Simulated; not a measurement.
# Optical absorption of BaTe by PBE, r²SCAN and LDA

BaTe (space group Fm3̄m, No. 225), a = 6.820 Å. The same cell was run with PBE, r²SCAN and LDA on 8 × 8 × 8 k-points, from independent transitions between the bands. The plot shows ε₂.

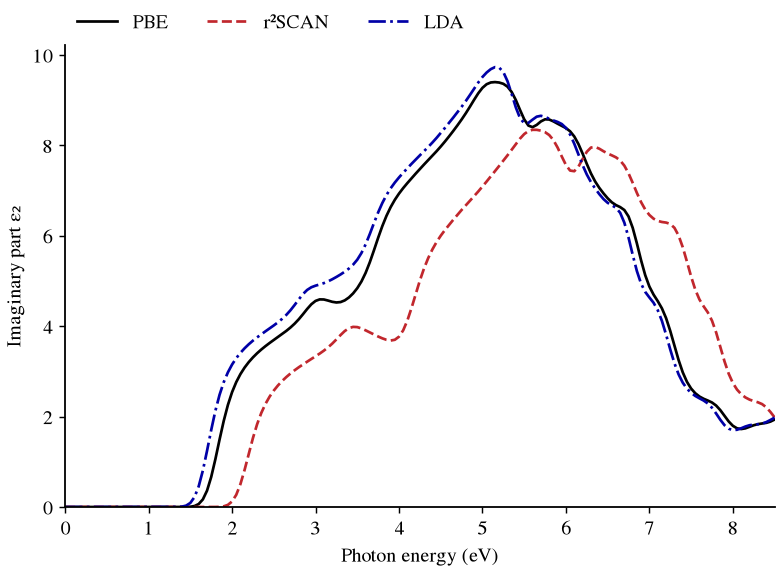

| functional | smallest vertical gap (eV) | ε∞ |
| --- | --- | --- |
| PBE | 1.77 | 6.99 |
| r²SCAN | 2.13 | 6.04 |
| LDA | 1.66 | 7.32 |

r²SCAN opens the widest vertical gap, 2.13 eV, 0.47 eV more than LDA, and has the lowest ε∞. Moved up by 0.60 eV, the curve of LDA stays within 15 % of the tallest peak from that of r²SCAN. Small bumps can be left over from the k-mesh. Excitons are missing, so measured absorption is stronger near its onset. Local fields are left out. With PBE the smallest gap of all, 1.43 eV on the mesh, is indirect; the weak absorption that sets in there needs phonons and is missing here. These functionals as a rule give too small a gap, while the missing spin–orbit coupling, sizeable for Te, as a rule widens it.

Unless a measurement is named, the values are calculated.

What the underlying runs cost (SCF and optical response, BaTe, 2 atoms, k-mesh 6×6×6, dense mesh 8×8×8), all on 4 threads of Intel Xeon 6975P-C (Granite Rapids), shared host:

| level | cutoff | wall time |
| --- | --- | --- |
| PBE | 420 eV | 5.9 s |
| LDA | 420 eV | 5.9 s |
| r2SCAN | 500 eV | 9.3 s |
